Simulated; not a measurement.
## Al$_{4}$Ga$_{4}$P$_{8}$O: single-point calculation

Al$_{4}$Ga$_{4}$P$_{8}$O (defect cell, 17 atoms in the cell), computed with DFT, PBEsol, plane waves, PAW, no spin polarisation.

The structure derives from a Materials Project entry. Figures and captions count atoms from 1; the log counts them from 0 in places.

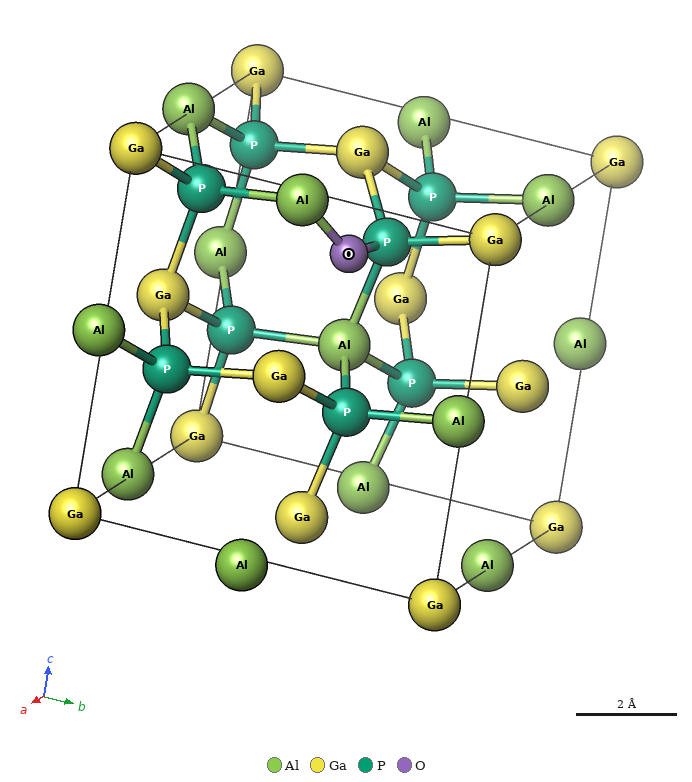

*The structure as given in the input (ball-and-stick view of the cell of the calculation, seen slightly off an axis). An atom can appear more than once, as a periodic image.*

### Input
```yaml
crystal:
  lattice:
    - [3.896075143, -3.896075143, 5.5019999376]
    - [-3.896075143, -3.896075143, -5.5019999376]
    - [3.896075143, 3.896075143, -5.5019999376]
  atoms:
    - { symbol: Al, position: [0.4944651571, 0.980869504, -0.0063882332] }
    - { symbol: Al, position: [-0.0086249159, 0.9835035766, 0.4945509822] }
    - { symbol: Al, position: [0.0353515013, 0.4815502195, -0.0152030124] }
    - { symbol: Al, position: [0.4623992216, 0.4915225651, 0.468098179] }
    - { symbol: Ga, position: [0.4910572822, -0.005829466, 0.4867996698] }
    - { symbol: Ga, position: [-0.0163228802, -0.0008645846, -0.005586091] }
    - { symbol: Ga, position: [-0.005138272, 0.4855542832, 0.4940912635] }
    - { symbol: Ga, position: [0.5152192178, 0.4698516142, 0.0017920768] }
    - { symbol: P, position: [0.7447162737, 0.1109264854, 0.3671599483] }
    - { symbol: P, position: [0.2364471836, 0.096955854, 0.8695958848] }
    - { symbol: P, position: [0.221130806, 0.6188773489, 0.3443552228] }
    - { symbol: P, position: [0.7082539883, 0.6316344453, 0.8374103514] }
    - { symbol: P, position: [0.736728476, 0.1208140587, 0.8624201462] }
    - { symbol: P, position: [0.2392794347, 0.1188557501, 0.3684837299] }
    - { symbol: P, position: [0.2860108557, 0.6104256573, 0.8659614498] }
    - { symbol: P, position: [0.7423866013, 0.6087133234, 0.3729797871] }
    - { symbol: O, position: [0.888033945, 0.5873081486, 0.8321893692] }
basis:
  xc_grid: 2
kpoints:
  mp_grid: { grid: [4, 4, 4], shift: [0.0, 0.0, 0.0] }
hamiltonian:
  xc: pbesol
scf:
  occupations: { method: gaussian, width: 0.02 }
output:
  forces: true
  eigenvalues: true
```

Machine: 4 threads of Intel Xeon @ 2.50GHz (Skylake/Cascade Lake), 12 GiB of memory available, shared host.

Launched with:
```bash
dft run input.yaml --threads 4 --pin off --max-ram 10240MiB --backend cpu --events-out ev --progress --plain --runs-dir out
```

### Log
```
Engine: dft, x86_64-unknown-linux-gnu
Pseudopotentials: kind: paw
Pseudopotential: Al, paw, valence charge 3, recommended cutoff 420 eV (normal), Al.paw
Pseudopotential: Ga, paw, valence charge 13, recommended cutoff 420 eV (normal), Ga.paw
Pseudopotential: P, paw, valence charge 5, recommended cutoff 420 eV (normal), P.paw
Pseudopotential: O, paw, valence charge 6, recommended cutoff 420 eV (normal), O.paw
Functional definition: PBEsol
  exchange = pbesol_x
  correlation = pbesol_c
Crystal: 17 atoms, lattice volume = 334.068 Å³
Basis set: ecut = 420 eV, 6463 PW (Γ), exchange–correlation on 108×108×108 points (8 copies of the dense FFT grid, shifted against one another)
Bands: 72, of which v1, the nominal top of the filled ones, is band 55 counted from 1 (54 counted from 0)
Symmetry: 1 space group operations
Space group: P1 (ITA 1), of the structure as read, at distance tolerance 6.9e-5 Å
k-points: 36 of 64 (time reversal used)
Non-local potential: Al, projectors of the file, l = 0: 2, l = 1: 2, l = 2: 1
Non-local potential: Ga, projectors of the file, l = 0: 2, l = 1: 2, l = 2: 3, l = 3: 1
Non-local potential: P, projectors of the file, l = 0: 2, l = 1: 2, l = 2: 2
Non-local potential: O, projectors of the file, l = 0: 2, l = 1: 2, l = 2: 1
PAW form: soft (Blöchl's): semilocal exchange-correlation on the pseudo side does not see the compensation charge
PAW frozen core: Al, regenerated for the run's functional, and the local potential with it (the file was generated under x = pbe(κ = 0.804, μ = 0.2195149727645171), c = pbe(β = 0.06672455060314922))
PAW frozen core: Ga, regenerated for the run's functional, and the local potential with it (the file was generated under x = pbe(κ = 0.804, μ = 0.2195149727645171), c = pbe(β = 0.06672455060314922))
PAW frozen core: P, regenerated for the run's functional, and the local potential with it (the file was generated under x = pbe(κ = 0.804, μ = 0.2195149727645171), c = pbe(β = 0.06672455060314922))
PAW frozen core: O, regenerated for the run's functional, and the local potential with it (the file was generated under x = pbe(κ = 0.804, μ = 0.2195149727645171), c = pbe(β = 0.06672455060314922))
PAW one-centre angular grid: Al, 110 points (default); XC on 64 Gauss nodes
PAW one-centre angular grid: Ga, 590 points (default); XC on 64 Gauss nodes
PAW one-centre angular grid: P, 110 points (default); XC on 64 Gauss nodes
PAW one-centre angular grid: O, 110 points (default); XC on 64 Gauss nodes
Initial density: superposition of atomic densities (neutral atoms: chi_scale 0, normalization atom), corrected by the library's trained network
Initial wavefunctions: pseudopotential atomic-orbital guess
Functional: x = pbesol(κ = 0.804, μ = 0.12345679012345678), c = pbesol(β = 0.046)
SCF iter   1: F=—  HF=-23559.238746 eV  |F-HF|=—  |Δ(HF+E_count)|=         —  Δρ=4.75e-3  dr2=1.11e-1  ethr=1.77e-3  ⟨swp⟩=9.2  Hψ=13926  notcnv=0  defer=86
preconditioner: auto → Resta (q_TF=auto, 2.267 Å⁻¹)  ε∞=4.0  [insulator: Δε(μ)=1.119 eV  Ē_g=12.243 eV  σ=0.020 eV  W_gap=1.00  n_scr=58 (ndim 8)  ℏωp=21.3 eV  f_vac=0.000  D(μ)=0.00/eV (n_scr^D=0)  ε∞_Penn≈4.0]
SCF iter   2: F=—  HF=-23559.210491 eV  |F-HF|=—  |Δ(HF+E_count)|=   2.83e-2  Δρ=2.00e-3  dr2=2.29e-2  ethr=1.01e-4  ⟨swp⟩=2.5  Hψ=3982  notcnv=0  defer=372
SCF iter   3: F=—  HF=-23559.205525 eV  |F-HF|=—  |Δ(HF+E_count)|=   4.97e-3  Δρ=7.80e-4  dr2=2.22e-3  ethr=2.08e-5  ⟨swp⟩=2.5  Hψ=3678  notcnv=0  defer=84
automatic band count: iteration 3 solves 64 bands in place of 72: the levels show a gap, and the empty bands left out lie too high to hold charge; the band table lists the bands solved (type scf.n_extra_bands for more)
SCF iter   4: F=—  HF=-23559.205259 eV  |F-HF|=—  |Δ(HF+E_count)|=   2.66e-4  Δρ=3.61e-4  dr2=5.08e-4  ethr=2.02e-6  ⟨swp⟩=2.2  Hψ=4280  notcnv=0  defer=84
SCF iter   5: F=—  HF=-23559.205259 eV  |F-HF|=—  |Δ(HF+E_count)|=   3.20e-7  Δρ=1.13e-4  dr2=4.13e-5  ethr=4.61e-7  ⟨swp⟩=2.7  Hψ=4225  notcnv=0  defer=84
SCF iter   6: F=—  HF=-23559.205218 eV  |F-HF|=—  |Δ(HF+E_count)|=   4.09e-5  Δρ=6.05e-5  dr2=1.00e-5  ethr=3.76e-8  ⟨swp⟩=3.0  Hψ=4749  notcnv=0  defer=84
SCF iter   7: F=—  HF=-23559.205217 eV  |F-HF|=—  |Δ(HF+E_count)|=   8.61e-7  Δρ=1.55e-5  dr2=6.89e-7  ethr=9.11e-9  ⟨swp⟩=2.3  Hψ=4246  notcnv=0  defer=84
SCF iter   8: F=-23559.205218 eV  HF=-23559.205218 eV  |F-HF|=5.42e-8  |Δ(HF+E_count)|=   5.54e-7  Δρ=3.63e-6  dr2=4.28e-8  ethr=9.09e-11  ⟨swp⟩=12.5  Hψ=11039  notcnv=0
SCF 1 converged in 8 iterations: F = -23559.205218 eV  dr2 = 4.28e-8
  greatest PAW one-centre occupation: 0.994 electrons in one spin orbital (limit 2), on the Ga atom at site 6 (counted from 0), in its partial waves of l = 2
```

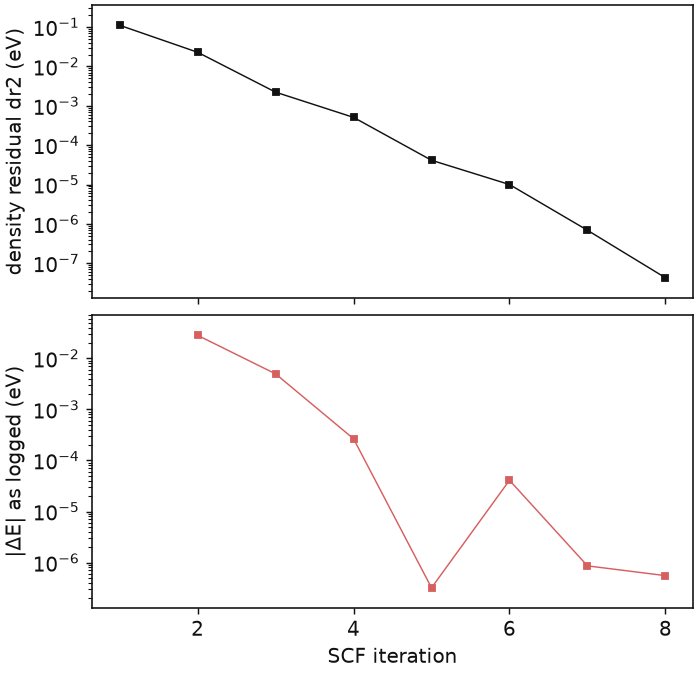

*Convergence of the self-consistent field: density residual dr2 and size of the energy change against the SCF iteration.*

The residual falls at every step.

```
SCF converged after 8 iterations
Free energy (F): -23559.205218 eV
Harris-Foulkes:  -23559.205218 eV  (|F-HF|=5.42e-8)
Internal energy: -23559.205218 eV  (E = F + TS)
E sigma→0 (E₀):  -23559.205218 eV
Fermi energy:    6.537873 eV
--- Per-component energies (eV) ---
  E_band       = -284.333655
  E_kinetic    = 1295.858447
  E_local      = -10742.549322  (includes V_loc(G=0)·N_el)
  E_nonlocal   = 2067.915735
  E_hartree    = 4890.759636
  E_xc         = -992.698004
  E_vxc        = -928.269548  (∫ρ·V_xc dr)
  E_paw        = -14204.374152  (= ΣΔE_a)
  E_vpaw       = -1758.809622  (= ΣTr[D̂ρ^β])
  E_aug_tail   = 0.002072  (compensation charges beyond the density's cutoff)
  E_ewald      = -5878.052153
  E_core_change = 3.932524  (= ΣΔE_core)
  E_smearing   = -0.000000  (= −TS)
  E_closure    = -0.000000  (closes the sum)
  Σ components = -23559.205218   (vs F -23559.205218, Δ=0.00e0)
--- Forces (eV/Å), atoms counted from 1 ---
  atom   1  Al     0.00292839     0.00283232     0.00244947
  atom   2  Al    -0.00148089    -0.00049759     0.00011401
  atom   3  Al    -0.07846132    -0.02273691    -0.02029089
  atom   4  Al     0.00270402    -0.00213982     0.00129634
  atom   5  Ga     0.00392782     0.00254103     0.00192198
  atom   6  Ga    -0.00915131     0.00919455     0.00840810
  atom   7  Ga     0.00072554    -0.00139436     0.00179044
  atom   8  Ga    -0.02304331    -0.00886619    -0.01436857
  atom   9  P     -0.00211299    -0.00348268    -0.10196648
  atom  10  P     -0.00508688     0.00523988    -0.10543641
  atom  11  P      0.00644562     0.00427948    -0.11130470
  atom  12  P      0.12245821    -0.05576424     0.04527639
  atom  13  P     -0.00027740     0.00560183     0.09499747
  atom  14  P     -0.00096557    -0.00407656     0.09660266
  atom  15  P     -0.00743675     0.00810052     0.09081530
  atom  16  P      0.01672941     0.00683325     0.09802995
  atom  17  O     -0.02787981     0.05433102    -0.08832376
  max |Σ_I F_I| component: 2.28e-5 eV/Å
--- Band table (eV; the first three rows and the last of 36) ---
  k-point 0: bands = ["-13.8785", "-8.4999", "-8.4952", "-8.4804", "-8.4475", "-8.4446", "-8.4324", "-8.3951", "-8.3909", "-8.3826", "-8.3731", "-8.3626", "-8.3593", "-8.3562", "-8.3450", "-8.3090", "-8.3069", "-8.2771", "-8.2673", "-8.2539", "-8.2509", "-5.8519", "-4.5066", "-4.3098", "-4.1266", "-3.9115", "-3.6943", "-3.4143", "-3.4034", "-0.9054", "-0.7443", "-0.5099", "-0.2398", "-0.0389", "0.2342", "0.6536", "1.3319", "2.1258", "2.2316", "3.5507", "3.5917", "3.6393", "3.7415", "3.9111", "4.0681", "4.7880", "4.8114", "4.9098", "4.9594", "5.0292", "5.1308", "5.1467", "5.5688", "5.7720", "5.8170", "7.1002", "7.3043", "7.3549", "7.4606", "7.4823", "8.1017", "8.3111", "8.4274", "8.5154"]
  k-point 1: bands = ["-13.8784", "-8.4995", "-8.4948", "-8.4792", "-8.4452", "-8.4425", "-8.4324", "-8.3937", "-8.3905", "-8.3839", "-8.3733", "-8.3637", "-8.3594", "-8.3576", "-8.3459", "-8.3094", "-8.3086", "-8.2775", "-8.2678", "-8.2542", "-8.2512", "-5.6897", "-4.5900", "-4.4064", "-4.2273", "-3.8814", "-3.7736", "-3.6320", "-3.4593", "-0.6585", "-0.3970", "-0.2874", "-0.0205", "0.2159", "0.6333", "0.7491", "1.3385", "2.0472", "2.2143", "3.1192", "3.1836", "3.4993", "3.7374", "3.8156", "4.0111", "4.1038", "4.1296", "4.2852", "4.6582", "4.7778", "4.8293", "5.0076", "5.2241", "5.4576", "5.6250", "7.5407", "7.7281", "7.8850", "8.0773", "8.4962", "8.6584", "8.9180", "8.9706", "9.1749"]
  k-point 2: bands = ["-13.8782", "-8.4990", "-8.4943", "-8.4779", "-8.4424", "-8.4407", "-8.4324", "-8.3919", "-8.3901", "-8.3859", "-8.3734", "-8.3650", "-8.3600", "-8.3583", "-8.3467", "-8.3114", "-8.3089", "-8.2778", "-8.2682", "-8.2545", "-8.2514", "-5.3134", "-5.1061", "-4.4188", "-4.0360", "-3.9453", "-3.8676", "-3.8095", "-3.5378", "-0.4565", "-0.1528", "-0.0192", "0.3060", "0.5221", "0.7074", "1.4051", "1.5219", "2.0982", "2.3854", "2.5819", "2.9030", "2.9534", "3.0173", "3.1385", "3.3117", "4.0061", "4.0660", "4.1670", "4.2994", "4.4677", "4.7849", "5.0536", "5.2472", "5.3217", "5.4138", "7.9629", "8.0763", "8.1846", "8.3330", "8.5169", "8.7450", "9.3010", "10.0395", "10.0940"]
  k-point 35: bands = ["-13.8778", "-8.5010", "-8.4955", "-8.4791", "-8.4467", "-8.4445", "-8.4325", "-8.3954", "-8.3903", "-8.3815", "-8.3735", "-8.3630", "-8.3594", "-8.3565", "-8.3446", "-8.3090", "-8.3069", "-8.2773", "-8.2671", "-8.2539", "-8.2511", "-5.3965", "-4.7682", "-4.5777", "-4.4151", "-4.2647", "-3.7802", "-3.4507", "-3.2501", "-0.9831", "-0.3767", "0.3579", "0.5476", "0.8967", "1.0504", "1.2557", "1.7611", "2.1828", "2.3465", "2.6202", "2.6708", "2.7687", "2.8232", "2.8987", "3.2835", "3.5916", "3.8051", "4.2220", "4.5153", "4.5818", "4.6913", "4.7634", "4.7790", "4.9180", "5.6754", "8.1981", "8.3795", "8.9489", "9.0093", "9.0966", "9.2881", "9.4238", "9.6532", "10.1903"]
```

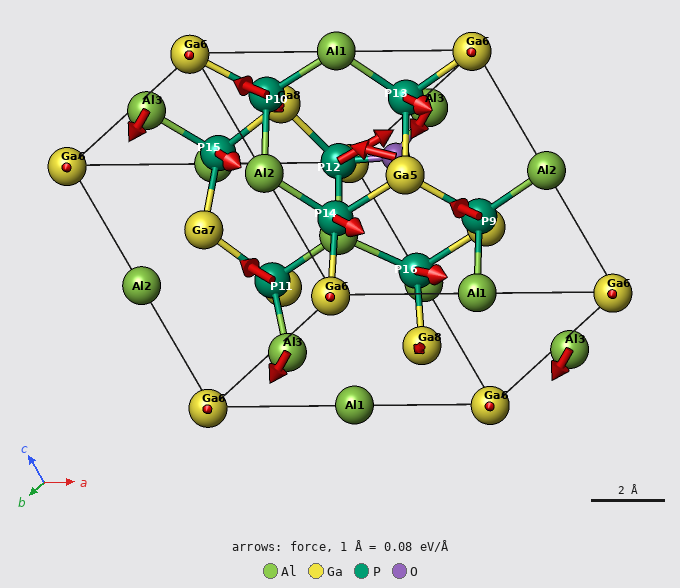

*Forces on the atoms as red arrows (ball-and-stick view of the cell of the calculation, seen at an oblique angle; atoms are numbered from 1 in the order of the input); the smallest are left out.*

The largest act on P12 (0.14 eV/Å); P11 (0.11 eV/Å); O17 (0.11 eV/Å); P10 (0.11 eV/Å), among others. The geometry is not a stationary point of this energy.

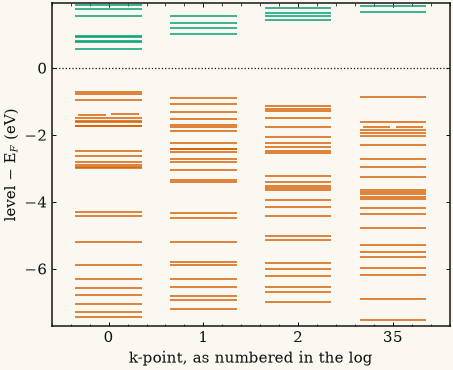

*Kohn–Sham levels near the Fermi level (dotted) at the few k-points that the log prints; levels within 0.02 eV of each other stand side by side.*

Among these points the highest filled and lowest empty levels are 1.28 eV apart; the gap on the full mesh, 1.12 eV, has an edge at a point that isn't printed.

### Key numbers

- outcome: converged
- electrons treated: 110
- free energy: −23559.2052 eV
- Fermi energy: 6.538 eV
- gap on the k-point mesh: 1.12 eV
- largest force (length of the vector): 0.142 eV/Å
- wall time: 25 s (CPU time 97 s)
- peak memory: 1.2 GiB

### Remarks

Settings chosen away from the usual ones: kpoints.mp_grid.grid set to [4, 4, 4] (from [3, 3, 3]); hamiltonian.xc set to pbesol (from pbe); basis.ecutwfc removed.
